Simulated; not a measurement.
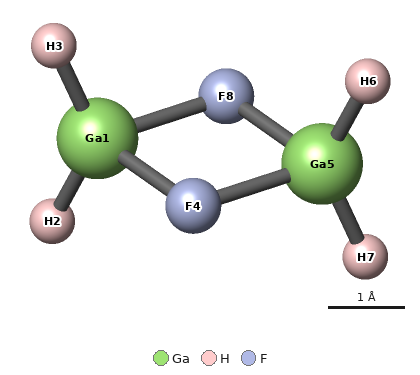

**Figure 1.** The structure as given in the input (ball-and-stick view, seen at a tilt; atoms are numbered from 1 in the order of the input). Sticks mark near contacts.

**Molecular dynamics, with input and output: Ga2H4F2**

The run: molecular dynamics of Ga2H4F2. Method and program: UKS r2SCAN/6-31G*.

The geometry comes from this level: PBE0-D4/def2-SVP. Figures and captions count atoms from 1; the log counts them from 0 in places.

**Input**
```yaml
crystal:
  periodic: [false, false, false]
  atoms:
    - {symbol: Ga, position_ang: [0.833628, -1.085726, 0.617466]}
    - {symbol: H, position_ang: [1.885135, -1.659391, -0.372887]}
    - {symbol: H, position_ang: [0.443086, -1.371172, 2.094429]}
    - {symbol: F, position_ang: [0.816885, 0.844382, 0.381581]}
    - {symbol: Ga, position_ang: [-0.833629, 1.085732, -0.617483]}
    - {symbol: H, position_ang: [-1.887051, 1.663215, 0.368529]}
    - {symbol: H, position_ang: [-0.438787, 1.366839, -2.094165]}
    - {symbol: F, position_ang: [-0.819276, -0.843869, -0.377481]}
basis:
  gaussian: {orbitals: "6-31G*"}
magnetization: {spin_polarized: true, initial_magnetization: 0}
hamiltonian: {xc: {name: r2SCAN}}
md: {timestep: 0.5 fs, n_steps: 15, ensemble: nvt_langevin, temperature: 1500, initial_velocities: maxwell_boltzmann, friction: 0.01, seed: 97}
scf: {omitted_lower_state_checks: [starts]}
```

Hardware: 4 threads of Arm Neoverse V2, 23 GiB of memory available, shared host.

Command:
```bash
dft run in.yaml --threads 4 --pin off --events-out ev --progress --plain --max-ram 3916MiB
```

**The program's output**
```
Functional definition: r2SCAN
  name "r2SCAN"
  cite "Furness, Kaplan, Ning, Perdew & Sun, J. Phys. Chem. Lett. 11, 8208 (2020) doi:10.1021/acs.jpclett.0c02405"
  cite "Furness, Kaplan, Ning, Perdew & Sun, J. Phys. Chem. Lett. 11, 9248 (2020) doi:10.1021/acs.jpclett.0c03077"
  parent r2scan
  parameter k0 = 0.174
  parameter k1 = 0.065
  parameter a1 = 4.9479
  exchange = r2scan_x(k0 = k0, k1 = k1, a1 = a1)
  correlation = r2scan_c
these checks for a lower state are left out or cut short: starts
1224 factors; their error is unknown
mean field evaluation 1: about -110236.6063 eV, gradient 3.6e1 eV
mean field evaluation 2: about -110228.6186 eV, gradient 6.5e1 eV
mean field evaluation 4: about -110239.9212 eV, gradient 2.6e0 eV
mean field evaluation 8: about -110239.9352 eV, gradient 7.2e-2 eV
mean field evaluation 16: about -110239.9074 eV, gradient 3.0e-5 eV
mean field -110239.90737140 eV, -4051.2418726058 hartree, gradient 3.0e-5 eV, S^2 0.000000; 0 other end points of the search recorded, 0 dependent functions left out
the calculation of the forces begins
reference -110239.90740023 eV, -4051.2418736654 hartree; 42, 42 occupied and 66, 66 virtual orbitals, 1224 factors
md step     0: t =     0.00 fs  T =  1312.5 K  F+E_penalty+E_count = -110239.90737140 eV  E_kin = 1.357230 eV  (28 SCF iters)
these checks for a lower state are left out or cut short: starts, cluster_reference, orbital_swaps, neighbouring_geometries, increment
1224 factors; their error is unknown
mean field -110239.89005027 eV, -4051.2412360660 hartree, gradient 1.3e-5 eV, S^2 0.000000; 0 other end points of the search recorded, 0 dependent functions left out
[... from here on the field's lines of each further geometry are left out, up to the last ...]
md step     1: t =     0.50 fs  T =  1339.9 K  F+E_penalty+E_count = -110239.89005027 eV  E_kin = 1.385615 eV  (32 SCF iters)
md step     2: t =     1.00 fs  T =  1212.6 K  F+E_penalty+E_count = -110239.84186983 eV  E_kin = 1.253920 eV  (32 SCF iters)
md step     3: t =     1.50 fs  T =  1098.2 K  F+E_penalty+E_count = -110239.76923240 eV  E_kin = 1.135647 eV  (32 SCF iters)
md step     4: t =     2.00 fs  T =   983.8 K  F+E_penalty+E_count = -110239.68381104 eV  E_kin = 1.017355 eV  (32 SCF iters)
md step     5: t =     2.50 fs  T =   882.6 K  F+E_penalty+E_count = -110239.60250469 eV  E_kin = 0.912635 eV  (32 SCF iters)
md step     6: t =     3.00 fs  T =   776.6 K  F+E_penalty+E_count = -110239.54103143 eV  E_kin = 0.803025 eV  (31 SCF iters)
md step     7: t =     3.50 fs  T =   769.2 K  F+E_penalty+E_count = -110239.51045434 eV  E_kin = 0.795429 eV  (32 SCF iters)
md step     8: t =     4.00 fs  T =   734.8 K  F+E_penalty+E_count = -110239.51245495 eV  E_kin = 0.759840 eV  (32 SCF iters)
md step     9: t =     4.50 fs  T =   679.6 K  F+E_penalty+E_count = -110239.53696830 eV  E_kin = 0.702760 eV  (32 SCF iters)
md step    10: t =     5.00 fs  T =   705.7 K  F+E_penalty+E_count = -110239.56798147 eV  E_kin = 0.729711 eV  (32 SCF iters)
md step    11: t =     5.50 fs  T =   810.2 K  F+E_penalty+E_count = -110239.59626147 eV  E_kin = 0.837808 eV  (32 SCF iters)
md step    12: t =     6.00 fs  T =   879.0 K  F+E_penalty+E_count = -110239.61572027 eV  E_kin = 0.908961 eV  (31 SCF iters)
md step    13: t =     6.50 fs  T =   912.5 K  F+E_penalty+E_count = -110239.61873541 eV  E_kin = 0.943598 eV  (32 SCF iters)
md step    14: t =     7.00 fs  T =   924.1 K  F+E_penalty+E_count = -110239.60312460 eV  E_kin = 0.955549 eV  (32 SCF iters)
the calculation of the forces begins
reference -110239.56967892 eV, -4051.2294626360 hartree; 42, 42 occupied and 66, 66 virtual orbitals, 1224 factors
these checks for a lower state are left out or cut short: starts
1224 factors; their error is unknown
mean field -110239.56964958 eV, -4051.2294615579 hartree, gradient 1.7e-5 eV, S^2 0.000000; 0 other end points of the search recorded, 0 dependent functions left out
the calculation of the forces begins
reference -110239.56967892 eV, -4051.2294626360 hartree; 42, 42 occupied and 66, 66 virtual orbitals, 1224 factors
md step    15: t =     7.50 fs  T =   843.0 K  F+E_penalty+E_count = -110239.56964958 eV  E_kin = 0.871716 eV  (18 SCF iters)
```

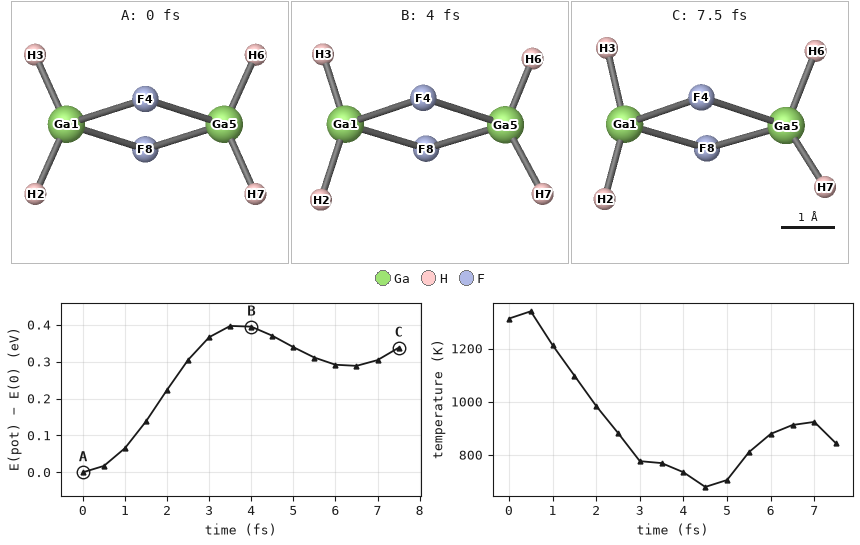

**Figure 2.** Frames of the molecular dynamics (ball-and-stick, seen at a tilt) above the curves, on which the letters mark them. The trajectory kept here has 16 frames over 7.5 fs. The temperature starts at 1312 K, ranges from 680 to 1340 K and averages 811 K over the second half. The potential energy ends 0.338 eV above its first value. After an unweighted best fit of the last frame on the first, the root-mean-square displacement is 0.14 Å, and H3 has moved furthest (0.26 Å).

```
Total energy: -110239.56967892 eV, -4051.2294626360 hartree
Atom 0 at     0.855757    -1.096382     0.629461 Å, force    -0.161745     1.170030    -0.610812 eV/Å
Atom 1 at     1.820945    -1.534379    -0.529012 Å, force    -0.097916    -0.287084     0.456161 eV/Å
Atom 2 at     0.405215    -1.072074     2.101385 Å, force     0.094043    -0.618591     0.182958 eV/Å
Atom 3 at     0.855788     0.840064     0.454984 Å, force    -0.689719     0.133578    -0.708061 eV/Å
Atom 4 at    -0.888106     1.082875    -0.656790 Å, force     0.429676     0.401819     1.397360 eV/Å
Atom 5 at    -1.974001     1.631601     0.425714 Å, force     0.530203    -0.332791    -0.656185 eV/Å
Atom 6 at    -0.445601     1.659945    -2.048968 Å, force    -0.068409    -0.351255     0.136689 eV/Å
Atom 7 at    -0.819245    -0.813087    -0.397100 Å, force    -0.036133    -0.115707    -0.198109 eV/Å
Dipole moment:    -0.002741    -0.175602    -0.063192 e Å
Checks for a lower state left out: starts
```

**Trajectory as extended XYZ (Å, eV, eV/Å), 12 of the 16 frames kept, from step=0 to step=15**
```
8
Properties=species:S:1:pos:R:3:forces:R:3 step=0 time_fs=0.0 energy=-110239.90737 temperature=1312.5
Ga    0.8336   -1.0857    0.6175   -0.1148   0.1508  -0.0851
H     1.8851   -1.6594   -0.3729   -0.0046  -0.0081   0.0276
H     0.4431   -1.3712    2.0944    0.0202  -0.0127  -0.0156
F     0.8169    0.8444    0.3816    0.0463   0.0467   0.0212
Ga   -0.8336    1.0857   -0.6175    0.1148  -0.1507   0.0854
H    -1.8871    1.6632    0.3685    0.0048   0.0077  -0.0270
H    -0.4388    1.3668   -2.0942   -0.0207   0.0133   0.0154
F    -0.8193   -0.8439   -0.3775   -0.0461  -0.0470  -0.0219
8
Properties=species:S:1:pos:R:3:forces:R:3 step=1 time_fs=0.5 energy=-110239.89005 temperature=1339.9
Ga    0.8354   -1.0870    0.6189    0.0447   0.2343  -0.4288
H     1.8881   -1.6496   -0.3931   -0.1070   0.0196   0.1522
H     0.4397   -1.3529    2.0808   -0.0232  -0.0944   0.2130
F     0.8214    0.8447    0.3871   -0.0352   0.0354  -0.0426
Ga   -0.8381    1.0858   -0.6197    0.6323  -0.2412  -0.4073
H    -1.8626    1.6527    0.3542   -0.3413   0.1810   0.2736
H    -0.4279    1.3972   -2.1091   -0.1040  -0.0842   0.2975
F    -0.8177   -0.8411   -0.3770   -0.0662  -0.0505  -0.0576
8
Properties=species:S:1:pos:R:3:forces:R:3 step=3 time_fs=1.5 energy=-110239.76923 temperature=1098.2
Ga    0.8387   -1.0889    0.6211    0.3109   0.4039  -1.0694
H     1.8878   -1.6311   -0.4338   -0.2659   0.0524   0.3735
H     0.4322   -1.3160    2.0568   -0.1111  -0.2397   0.6481
F     0.8291    0.8463    0.3978   -0.1711   0.0036  -0.1542
Ga   -0.8470    1.0859   -0.6237    1.6831  -0.4450  -1.4078
H    -1.8186    1.6326    0.3278   -1.0903   0.5690   0.9563
H    -0.4058    1.4596   -2.1363   -0.2605  -0.2840   0.7719
F    -0.8159   -0.8354   -0.3775   -0.0951  -0.0601  -0.1184
8
Properties=species:S:1:pos:R:3:forces:R:3 step=4 time_fs=2.0 energy=-110239.68381 temperature=983.8
Ga    0.8404   -1.0898    0.6218    0.4194   0.4839  -1.3367
H     1.8869   -1.6233   -0.4524   -0.3310   0.0620   0.4714
H     0.4293   -1.2952    2.0482   -0.1493  -0.3006   0.8276
F     0.8324    0.8476    0.4031   -0.2296  -0.0147  -0.2081
Ga   -0.8512    1.0857   -0.6259    2.1495  -0.5407  -1.8323
H    -1.8015    1.6258    0.3161   -1.4357   0.7518   1.2857
H    -0.3978    1.4882   -2.1466   -0.3182  -0.3729   0.9348
F    -0.8151   -0.8326   -0.3780   -0.1053  -0.0688  -0.1424
8
Properties=species:S:1:pos:R:3:forces:R:3 step=5 time_fs=2.5 energy=-110239.60251 temperature=882.6
Ga    0.8420   -1.0906    0.6226    0.5201   0.5558  -1.5882
H     1.8853   -1.6155   -0.4708   -0.3903   0.0672   0.5645
H     0.4291   -1.2730    2.0415   -0.1877  -0.3566   0.9956
F     0.8353    0.8483    0.4086   -0.2858  -0.0232  -0.2632
Ga   -0.8554    1.0853   -0.6282    2.4968  -0.5968  -2.1244
H    -1.7905    1.6216    0.3084   -1.6774   0.8802   1.5208
H    -0.3926    1.5139   -2.1547   -0.3618  -0.4489   1.0550
F    -0.8146   -0.8302   -0.3788   -0.1138  -0.0776  -0.1601
8
Properties=species:S:1:pos:R:3:forces:R:3 step=7 time_fs=3.5 energy=-110239.51045 temperature=769.2
Ga    0.8451   -1.0920    0.6247    0.6478   0.6746  -2.0237
H     1.8746   -1.6042   -0.5026   -0.4514   0.0606   0.7006
H     0.4301   -1.2289    2.0305   -0.2621  -0.4483   1.3105
F     0.8404    0.8481    0.4190   -0.3850  -0.0147  -0.3653
Ga   -0.8632    1.0848   -0.6335    2.6987  -0.5161  -2.1583
H    -1.7929    1.6169    0.3082   -1.7146   0.8852   1.5523
H    -0.3855    1.5568   -2.1598   -0.4134  -0.5513   1.1657
F    -0.8144   -0.8258   -0.3811   -0.1199  -0.0901  -0.1818
8
Properties=species:S:1:pos:R:3:forces:R:3 step=8 time_fs=4.0 energy=-110239.51246 temperature=734.8
Ga    0.8465   -1.0927    0.6259    0.6526   0.7274  -2.1266
H     1.8672   -1.5995   -0.5138   -0.4516   0.0447   0.7359
H     0.4290   -1.2061    2.0292   -0.2774  -0.4787   1.3851
F     0.8420    0.8477    0.4239   -0.4258  -0.0039  -0.4125
Ga   -0.8668    1.0846   -0.6365    2.5588  -0.3900  -1.8953
H    -1.8048    1.6166    0.3159   -1.5224   0.7672   1.3561
H    -0.3850    1.5733   -2.1548   -0.4153  -0.5717   1.1446
F    -0.8142   -0.8240   -0.3832   -0.1189  -0.0949  -0.1874
8
Properties=species:S:1:pos:R:3:forces:R:3 step=10 time_fs=5.0 energy=-110239.56798 temperature=705.7
Ga    0.8489   -1.0939    0.6281    0.5640   0.8254  -2.0425
H     1.8539   -1.5869   -0.5284   -0.4196  -0.0080   0.7567
H     0.4238   -1.1649    2.0369   -0.2414  -0.5145   1.2924
F     0.8455    0.8470    0.4326   -0.5011   0.0192  -0.4980
Ga   -0.8731    1.0842   -0.6421    1.9985  -0.0567  -1.0574
H    -1.8415    1.6227    0.3420   -0.9158   0.4152   0.7463
H    -0.3943    1.6006   -2.1351   -0.3721  -0.5709   0.9955
F    -0.8141   -0.8200   -0.3873   -0.1125  -0.1096  -0.1930
8
Properties=species:S:1:pos:R:3:forces:R:3 step=11 time_fs=5.5 energy=-110239.59626 temperature=810.2
Ga    0.8502   -1.0944    0.6288    0.4647   0.8785  -1.8602
H     1.8478   -1.5788   -0.5318   -0.3842  -0.0474   0.7367
H     0.4200   -1.1446    2.0457   -0.1923  -0.5289   1.1354
F     0.8476    0.8464    0.4370   -0.5419   0.0341  -0.5432
Ga   -0.8763    1.0841   -0.6447    1.6738   0.0978  -0.5841
H    -1.8644    1.6273    0.3576   -0.5888   0.2315   0.4229
H    -0.4035    1.6139   -2.1222   -0.3317  -0.5567   0.8850
F    -0.8149   -0.8185   -0.3894   -0.0997  -0.1089  -0.1927
8
Properties=species:S:1:pos:R:3:forces:R:3 step=12 time_fs=6.0 energy=-110239.61572 temperature=879.0
Ga    0.8516   -1.0948    0.6291    0.3359   0.9337  -1.5940
H     1.8421   -1.5697   -0.5342   -0.3415  -0.0922   0.7053
H     0.4160   -1.1246    2.0583   -0.1218  -0.5454   0.9061
F     0.8495    0.8451    0.4416   -0.5814   0.0563  -0.5879
Ga   -0.8794    1.0840   -0.6476    1.3387   0.2299  -0.0878
H    -1.8908    1.6318    0.3732   -0.2656   0.0549   0.1083
H    -0.4138    1.6270   -2.1066   -0.2792  -0.5300   0.7425
F    -0.8159   -0.8172   -0.3914   -0.0851  -0.1071  -0.1926
8
Properties=species:S:1:pos:R:3:forces:R:3 step=14 time_fs=7.0 energy=-110239.60312 temperature=924.1
Ga    0.8546   -1.0960    0.6294    0.0240   1.0789  -0.9680
H     1.8293   -1.5469   -0.5333   -0.2033  -0.2110   0.5707
H     0.4089   -1.0892    2.0864    0.0238  -0.5903   0.4213
F     0.8533    0.8418    0.4506   -0.6551   0.1074  -0.6697
Ga   -0.8853    1.0832   -0.6536    0.7009   0.3944   0.9111
H    -1.9478    1.6347    0.4077    0.3084  -0.2352  -0.4418
H    -0.4362    1.6511   -2.0698   -0.1461  -0.4309   0.3710
F    -0.8180   -0.8143   -0.3954   -0.0526  -0.1133  -0.1947
8
Properties=species:S:1:pos:R:3:forces:R:3 step=15 time_fs=7.5 energy=-110239.56965 temperature=843.0
Ga    0.8558   -1.0964    0.6295   -0.1617   1.1700  -0.6108
H     1.8209   -1.5344   -0.5290   -0.0979  -0.2871   0.4562
H     0.4052   -1.0721    2.1014    0.0940  -0.6186   0.1830
F     0.8558    0.8401    0.4550   -0.6897   0.1336  -0.7081
Ga   -0.8881    1.0829   -0.6568    0.4297   0.4018   1.3974
H    -1.9740    1.6316    0.4257    0.5302  -0.3328  -0.6562
H    -0.4456    1.6599   -2.0490   -0.0684  -0.3513   0.1367
F    -0.8192   -0.8131   -0.3971   -0.0361  -0.1157  -0.1981
```

**Results in brief**

| quantity | value |
| --- | --- |
| outcome | finished |
| mean temperature over the second half | 811 K |
| trajectory | 15 steps, 7.5 fs |
| ensemble | nvt_langevin |
| temperature in the input | 1500 K |
| time step | 0.5 fs |
| potential energy (last step) | −110239.5697 eV |
| SCF solution under orbital rotations (last step) | stable |
| largest force (length of the vector) (last step) | 1.516 eV/Å |
| dipole moment (last step) | 0.90 D |
| wall time | 76 s (CPU time 4.9 min) |
| peak memory | 0.39 GiB |

So short a trajectory is not equilibrated. The logged temperature at the start can lie below the typed one, since it is counted over all degrees of freedom. The mean temperature stays far from the 1500 K of the thermostat over the second half: the run isn't equilibrated.
